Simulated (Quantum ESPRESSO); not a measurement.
## Bands by layer and vacuum level of bilayer GeS2

Aim: the bands that angle-resolved photoemission would see on bilayer GeS2, and the vacuum level.

Calculated with Quantum ESPRESSO 7.5; DFT, PBEsol, plane waves, ultrasoft GBRV pseudopotentials, scalar-relativistic.

## Step 1: Set-up

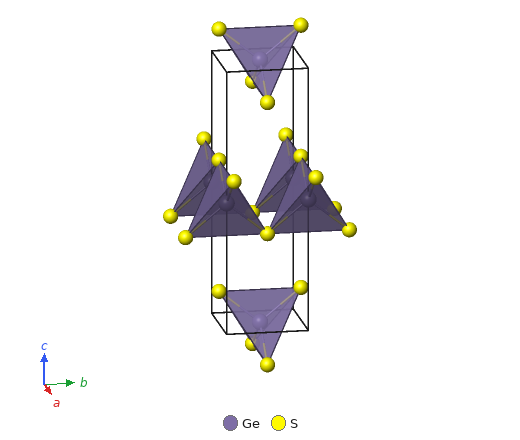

Start, viewed slightly off an axis; germanium purple, sulfur yellow. Some periodic images of atoms are drawn too.

Structure file:

```cif
data_structure
_symmetry_space_group_name_H-M 'P4_2/nmc:1'
_symmetry_Int_Tables_number 137
_cell_length_a 3.4873
_cell_length_b 3.4873
_cell_length_c 11.3804
_cell_angle_alpha 90.000
_cell_angle_beta 90.000
_cell_angle_gamma 90.000
_cell_volume 138.40
loop_
_atom_site_label
_atom_site_type_symbol
_atom_site_symmetry_multiplicity
_atom_site_Wyckoff_symbol
_atom_site_fract_x
_atom_site_fract_y
_atom_site_fract_z
_atom_site_occupancy
Ge1 Ge 2 b 0.50000 0.50000 0.00000 1
S1 S 4 d 0.50000 0.00000 0.12346 1
```

## Step 2: The crystal that the slab is cut from

The crystal itself, as given and without relaxation, is the reference for what the surface changes.

File scf.in:

```
&control
  calculation = 'scf'
  prefix = 'pes'
  outdir = './tmp'
  pseudo_dir = './pp'
  tprnfor = .true.
  tstress = .true.
/
&system
  ibrav = 0
  nat = 6
  ntyp = 2
  ecutwfc = 40.0
  ecutrho = 200.0
  occupations = 'smearing'
  nbnd = 30
  smearing = 'fd'
  degauss = 0.00147
/
&electrons
  conv_thr = 6e-09
  mixing_beta = 0.5
  electron_maxstep = 120
/
ATOMIC_SPECIES
Ge 72.6300 ge_pbesol_v1.4.uspp.F.UPF
S 32.0600 s_pbesol_v1.4.uspp.F.UPF
CELL_PARAMETERS angstrom
 3.487349550 0.000000000 0.000000000
 0.000000000 3.487349550 0.000000000
 0.000000000 0.000000000 11.380426210
ATOMIC_POSITIONS crystal
Ge 0.500000000 0.500000000 0.000000000
Ge 0.000000000 0.000000000 0.500000000
S 0.500000000 0.000000000 0.123456340
S 0.500000000 0.000000000 0.623456340
S 0.000000000 0.500000000 0.376543660
S 0.000000000 0.500000000 0.876543660
K_POINTS automatic
8 8 2 0 0 0
```

Launch:

```
$ OMP_NUM_THREADS=1 mpirun -n 8 pw.x -nk 8 -in scf.in > scf.out
```

The log of the run:

```text
Program PWSCF v.7.5 starts

     This program is part of the open-source Quantum ESPRESSO suite
     for quantum simulation of materials; please cite
         "P. Giannozzi et al., J. Phys.:Condens. Matter 21 395502 (2009);
         "P. Giannozzi et al., J. Phys.:Condens. Matter 29 465901 (2017);
         "P. Giannozzi et al., J. Chem. Phys. 152 154105 (2020);
          URL
     in publications or presentations arising from this work. More details at

     Parallel version (MPI & OpenMP), running on       8 processor cores
     Number of MPI processes:                 8
     Threads/MPI process:                     1

     MPI processes distributed on     1 nodes
     10026 MiB available memory on the printing compute node when the environment starts

     Current dimensions of program PWSCF are:
     Max number of different atomic species (ntypx) = 10
     Max number of k-points (npk) =  40000
     Max angular momentum in pseudopotentials (lmaxx) =  4
     Message from routine setup:
     using ibrav=0 with symmetry is DISCOURAGED, use correct ibrav instead

     K-points division:     npool     =       8
     Subspace diagonalization in iterative solution of the eigenvalue problem:
     a serial algorithm will be used

     G-vector sticks info
     --------------------
     sticks:   dense  smooth     PW     G-vecs:    dense   smooth      PW
     Sum         681     553    177                44529    32007    5465

     Using Slab Decomposition

     bravais-lattice index     =            0
     lattice parameter (alat)  =       6.5901  a.u.
     unit-cell volume          =     933.9983 (a.u.)^3
     number of atoms/cell      =            6
     number of atomic types    =            2
     number of electrons       =        52.00
     number of Kohn-Sham states=           30
     kinetic-energy cutoff     =      40.0000  Ry
     charge density cutoff     =     200.0000  Ry
     scf convergence threshold =      6.0E-09
     mixing beta               =       0.5000
     number of iterations used =            8  plain     mixing
     Exchange-correlation= SLA  PW   PSX  PSC
                           (   1   4  10   8   0   0   0)

     celldm(1)=   6.590136  celldm(2)=   0.000000  celldm(3)=   0.000000
     celldm(4)=   0.000000  celldm(5)=   0.000000  celldm(6)=   0.000000

     crystal axes: (cart. coord. in units of alat)
               a(1) = (   1.000000   0.000000   0.000000 )
               a(2) = (   0.000000   1.000000   0.000000 )
               a(3) = (   0.000000   0.000000   3.263345 )

     reciprocal axes: (cart. coord. in units 2 pi/alat)
               b(1) = (  1.000000  0.000000  0.000000 )
               b(2) = (  0.000000  1.000000  0.000000 )
               b(3) = (  0.000000  0.000000  0.306434 )

     PseudoPot. # 1 for Ge read from file:
     ./pp/ge_pbesol_v1.4.uspp.F.UPF
     Pseudo is Ultrasoft + core correction, Zval = 14.0
     Generated by new atomic code, or converted to UPF format
     Using radial grid of  873 points,  6 beta functions with:
                l(1) =   0
                l(2) =   0
                l(3) =   1
                l(4) =   1
                l(5) =   2
                l(6) =   2
     Q(r) pseudized with  8 coefficients,  rinner =    1.400   1.400   1.400
                                                       1.400   1.400

     PseudoPot. # 2 for S  read from file:
     ./pp/s_pbesol_v1.4.uspp.F.UPF
     Pseudo is Ultrasoft + core correction, Zval =  6.0
     Generated by new atomic code, or converted to UPF format
     Using radial grid of  907 points,  6 beta functions with:
                l(1) =   0
                l(2) =   0
                l(3) =   1
                l(4) =   1
                l(5) =   2
                l(6) =   2
     Q(r) pseudized with  8 coefficients,  rinner =    1.300   1.300   1.300
                                                       1.300   1.300

     atomic species   valence    mass     pseudopotential
     Ge               14.00    72.63000     Ge( 1.00)
     S                 6.00    32.06000     S ( 1.00)

     16 Sym. Ops., with inversion, found ( 8 have fractional translation)

   Cartesian axes

     site n.     atom                  positions (alat units)
         1        Ge     tau(   1) = (   0.5000000   0.5000000   0.0000000  )
         2        Ge     tau(   2) = (   0.0000000   0.0000000   1.6316727  )
         3        S      tau(   3) = (   0.5000000   0.0000000   0.4028807  )
         4        S      tau(   4) = (   0.5000000   0.0000000   2.0345534  )
         5        S      tau(   5) = (   0.0000000   0.5000000   1.2287920  )
         6        S      tau(   6) = (   0.0000000   0.5000000   2.8604647  )

     number of k points=    30  Fermi-Dirac smearing, width (Ry)=  0.0015
                       cart. coord. in units 2pi/alat
        k(    1) = (   0.0000000   0.0000000   0.0000000), wk =   0.0156250
        k(    2) = (   0.0000000   0.0000000  -0.1532170), wk =   0.0156250
        k(    3) = (   0.0000000   0.1250000   0.0000000), wk =   0.0625000
        k(    4) = (   0.0000000   0.1250000  -0.1532170), wk =   0.0625000
        k(    5) = (   0.0000000   0.2500000   0.0000000), wk =   0.0625000
        k(    6) = (   0.0000000   0.2500000  -0.1532170), wk =   0.0625000
        k(    7) = (   0.0000000   0.3750000   0.0000000), wk =   0.0625000
        k(    8) = (   0.0000000   0.3750000  -0.1532170), wk =   0.0625000
        k(    9) = (   0.0000000  -0.5000000   0.0000000), wk =   0.0312500
        k(   10) = (   0.0000000  -0.5000000  -0.1532170), wk =   0.0312500
        k(   11) = (   0.1250000   0.1250000   0.0000000), wk =   0.0625000
        k(   12) = (   0.1250000   0.1250000  -0.1532170), wk =   0.0625000
        k(   13) = (   0.1250000   0.2500000   0.0000000), wk =   0.1250000
        k(   14) = (   0.1250000   0.2500000  -0.1532170), wk =   0.1250000
        k(   15) = (   0.1250000   0.3750000   0.0000000), wk =   0.1250000
        k(   16) = (   0.1250000   0.3750000  -0.1532170), wk =   0.1250000
[...]
k(   23) = (   0.2500000  -0.5000000   0.0000000), wk =   0.0625000
        k(   24) = (   0.2500000  -0.5000000  -0.1532170), wk =   0.0625000
        k(   25) = (   0.3750000   0.3750000   0.0000000), wk =   0.0625000
        k(   26) = (   0.3750000   0.3750000  -0.1532170), wk =   0.0625000
        k(   27) = (   0.3750000  -0.5000000   0.0000000), wk =   0.0625000
        k(   28) = (   0.3750000  -0.5000000  -0.1532170), wk =   0.0625000
        k(   29) = (  -0.5000000  -0.5000000   0.0000000), wk =   0.0156250
[...]
Davidson diagonalization with overlap
     ethr =  3.91E-11,  avg # of iterations =  4.7

     total cpu time spent up to now is       19.8 secs

     total energy              =    -522.55373570 Ry
     estimated scf accuracy    <       0.00000008 Ry

     iteration # 10     ecut=    40.00 Ry     beta= 0.50
     Davidson diagonalization with overlap
     ethr =  3.91E-11,  avg # of iterations =  3.0

     total cpu time spent up to now is       21.4 secs

     End of self-consistent calculation

          k = 0.0000 0.0000 0.0000 (  4011 PWs)   bands (ev):

   -19.9837 -19.9837 -19.9715 -19.9715 -19.9715 -19.9715 -19.9480 -19.9480
   -19.9020 -19.9020  -9.7858  -9.6510  -7.7646  -7.4430  -1.4620  -0.5266
     1.8536   1.8536   1.9762   1.9762   2.2113   3.8749   4.5168   4.5168
     4.8322   4.8322   6.1206   6.8375   7.0744   7.1060

          k = 0.0000 0.0000-0.1532 (  4012 PWs)   bands (ev):

   -19.9837 -19.9837 -19.9715 -19.9715 -19.9715 -19.9715 -19.9480 -19.9480
   -19.9020 -19.9020  -9.7223  -9.7223  -7.6030  -7.6030  -1.0511  -1.0511
     1.8689   1.8689   1.9584   1.9584   3.0099   3.0099   4.5742   4.5742
     4.7727   4.7727   6.7080   6.7080   6.9639   6.9639

          k = 0.0000 0.1250 0.0000 (  4009 PWs)   bands (ev):

   -19.9826 -19.9826 -19.9719 -19.9719 -19.9714 -19.9714 -19.9469 -19.9469
   -19.9030 -19.9030  -9.6548  -9.5233  -7.7018  -7.4011  -1.5059  -0.8233
     1.0820   1.3527   1.9269   2.0435   2.3705   3.6100   4.2042   4.2813
     4.5799   4.8756   6.5377   6.9954   7.9436   7.9551

          k = 0.0000 0.1250-0.1532 (  4010 PWs)   bands (ev):

   -19.9826 -19.9826 -19.9719 -19.9719 -19.9714 -19.9714 -19.9469 -19.9469
   -19.9030 -19.9030  -9.5954  -9.5903  -7.5576  -7.5429  -1.2492  -1.1238
     1.0723   1.3423   1.9403   2.0280   2.7594   3.1821   4.0471   4.5196
     4.6279   4.8262   6.7029   6.9223   7.8991   7.9206

          k = 0.0000 0.2500 0.0000 (  4025 PWs)   bands (ev):

   -19.9848 -19.9848 -19.9710 -19.9710 -19.9688 -19.9688 -19.9433 -19.9433
   -19.9055 -19.9055  -9.2886  -9.1698  -7.5535  -7.3199  -1.9590  -1.7855
     0.3037   0.8870   2.1160   2.1471   2.2122   2.9092   3.6378   3.7289
     4.7467   4.9816   6.7551   6.9941   9.1179   9.2726

          k = 0.0000 0.2500-0.1532 (  4008 PWs)   bands (ev):

   -19.9848 -19.9848 -19.9710 -19.9710 -19.9688 -19.9688 -19.9433 -19.9433
[...]
4.7712   4.9571   6.5413   7.0985   9.1065   9.3605

          k = 0.0000 0.3750 0.0000 (  3988 PWs)   bands (ev):

[...]
4.9479   5.0804   6.7099   6.8492   9.1257   9.4421

          k = 0.0000 0.3750-0.1532 (  3972 PWs)   bands (ev):

[...]
4.9513   5.0774   6.5265   7.1044   9.1201   9.5123

          k = 0.0000-0.5000 0.0000 (  4006 PWs)   bands (ev):

[...]
5.0814   5.0814   6.6809   6.6809   9.4086   9.4086

          k = 0.0000-0.5000-0.1532 (  3996 PWs)   bands (ev):

[...]
5.0813   5.0813   6.8107   6.8107   9.4886   9.4886

          k = 0.1250 0.1250 0.0000 (  4019 PWs)   bands (ev):

[...]
4.2831   4.5881   7.3447   7.7561   8.1550   8.3829

          k = 0.1250 0.1250-0.1532 (  4004 PWs)   bands (ev):

[...]
4.5590   4.5590   7.5283   7.5283   8.2608   8.2608

          k = 0.1250 0.2500 0.0000 (  4000 PWs)   bands (ev):

[...]
4.3499   4.6271   7.6498   7.7041   9.2751   9.3430

          k = 0.1250 0.2500-0.1532 (  3998 PWs)   bands (ev):

[...]
4.3758   4.5979   7.4121   7.9064   9.2739   9.4581

          k = 0.1250 0.3750 0.0000 (  3973 PWs)   bands (ev):

[...]
4.5091   4.7069   7.3956   7.4900   9.3090   9.5883

          k = 0.1250 0.3750-0.1532 (  3988 PWs)   bands (ev):

[...]
4.5508   4.6482   7.2550   7.7285   9.1133   9.5454

          k = 0.1250-0.5000 0.0000 (  3978 PWs)   bands (ev):

[...]
k = 0.1250-0.5000-0.1532 (  3984 PWs)   bands (ev):

[...]
k = 0.2500 0.2500 0.0000 (  3973 PWs)   bands (ev):

[...]
k = 0.2500 0.2500-0.1532 (  3990 PWs)   bands (ev):

[...]
k = 0.2500 0.3750 0.0000 (  3978 PWs)   bands (ev):

[...]
k = 0.2500 0.3750-0.1532 (  3976 PWs)   bands (ev):

[...]
k = 0.2500-0.5000 0.0000 (  3986 PWs)   bands (ev):

[...]
k = 0.2500-0.5000-0.1532 (  3984 PWs)   bands (ev):

[...]
k = 0.3750 0.3750 0.0000 (  3980 PWs)   bands (ev):

[...]
k = 0.3750 0.3750-0.1532 (  3988 PWs)   bands (ev):

[...]
3.5941   3.5941   7.1925   7.1925   8.7447   8.7526

          k = 0.3750-0.5000 0.0000 (  3988 PWs)   bands (ev):

[...]
3.4471   3.4471   7.1125   7.1125   8.1269   8.1269

          k = 0.3750-0.5000-0.1532 (  3984 PWs)   bands (ev):

[...]
-19.9161 -19.9161  -7.3408  -7.3408  -7.0561  -7.0561  -4.0126  -4.0126
    -0.1673  -0.1673   1.4037   1.4037   1.9216   1.9216   2.4565   2.4565
     3.4517   3.4517   7.0904   7.0904   8.4073   8.4073

          k =-0.5000-0.5000 0.0000 (  4004 PWs)   bands (ev):

   -19.9904 -19.9904 -19.9903 -19.9903 -19.9351 -19.9351 -19.9297 -19.9297
   -19.9173 -19.9173  -6.9968  -6.9968  -6.9867  -6.9867  -4.4247  -4.4247
    -0.2124  -0.2124   1.6807   1.6807   1.8967   1.8967   2.0877   2.0877
     3.2891   3.2891   7.0242   7.0242   7.7065   7.7065

          k =-0.5000-0.5000-0.1532 (  3976 PWs)   bands (ev):

   -19.9903 -19.9903 -19.9903 -19.9903 -19.9351 -19.9351 -19.9297 -19.9297
   -19.9173 -19.9173  -6.9918  -6.9918  -6.9918  -6.9918  -4.4247  -4.4247
    -0.2142  -0.2142   1.7848   1.7848   1.7848   1.7848   2.1119   2.1119
     3.2472   3.2472   7.1079   7.1079   8.2249   8.2249

     the Fermi energy is     5.5724 ev

!    total energy              =    -522.55373571 Ry
     estimated scf accuracy    <          7.9E-10 Ry
     smearing contrib. (-TS)   =      -0.00000000 Ry
     internal energy E=F+TS    =    -522.55373571 Ry

     The total energy is F=E-TS. E is the sum of the following terms:
     one-electron contribution =    -365.36213002 Ry
     hartree contribution      =     216.22707614 Ry
     xc contribution           =    -148.66746161 Ry
     ewald contribution        =    -224.75122022 Ry

     convergence has been achieved in  10 iterations

     Forces acting on atoms (cartesian axes, Ry/au):

     atom    1 type  1   force =     0.00000000    0.00000000   -0.00000000
     atom    2 type  1   force =     0.00000000    0.00000000    0.00000000
     atom    3 type  2   force =     0.00000000    0.00000000    0.00584217
     atom    4 type  2   force =     0.00000000    0.00000000    0.00584217
     atom    5 type  2   force =     0.00000000    0.00000000   -0.00584217
     atom    6 type  2   force =     0.00000000    0.00000000   -0.00584217

     Total force =     0.011684     Total SCF correction =     0.000058

     Computing stress (Cartesian axis) and pressure

          total   stress  (Ry/bohr**3)                   (kbar)     P=       -1.59
  -0.00003634   0.00000000   0.00000000           -5.35        0.00        0.00
   0.00000000  -0.00003634   0.00000000            0.00       -5.35        0.00
   0.00000000   0.00000000   0.00004036            0.00        0.00        5.94

     XML data file, charge density, pseudopotentials, collected wavefunctions

     Called by init_run:

     Called by electrons:

     Called by c_bands:

     Called by *egterg:

     Called by h_psi:
                                        0.00s GPU  (     192 calls)

     General routines

     Parallel routines

=------------------------------------------------------------------------------=
   JOB DONE.
=------------------------------------------------------------------------------=
```

The job ended after 23 s (8 MPI ranks of Arm Neoverse N1, shared host; 3.1 min of CPU time).

This step gave:

```yaml
free_energy: -7109.7058 eV
fermi_energy: 5.572 eV
pressure: -0.159 GPa
gap_on_the_k_mesh: 1.039 eV
```

At this level the gap is 1.04 eV on the k-mesh of the self-consistent run, which can miss the band edges.

(Part 1 of 7 ends here.)

[Logs are printed without paths, hosts, clocks, repeated set-up lines and the standing remarks that a program may print on its own settings, such as how far it seeks lower states.]

[Hosts, paths, dates, database ids (printed as entryN), source tags and the programs' standing remarks are cut or masked in the printed files.]

[Maps of the electrostatic potential energy from the unnamed code leave out the sawtooth potential of an applied field or a dipole correction, so their vacuum need not be flat; work functions include it.]
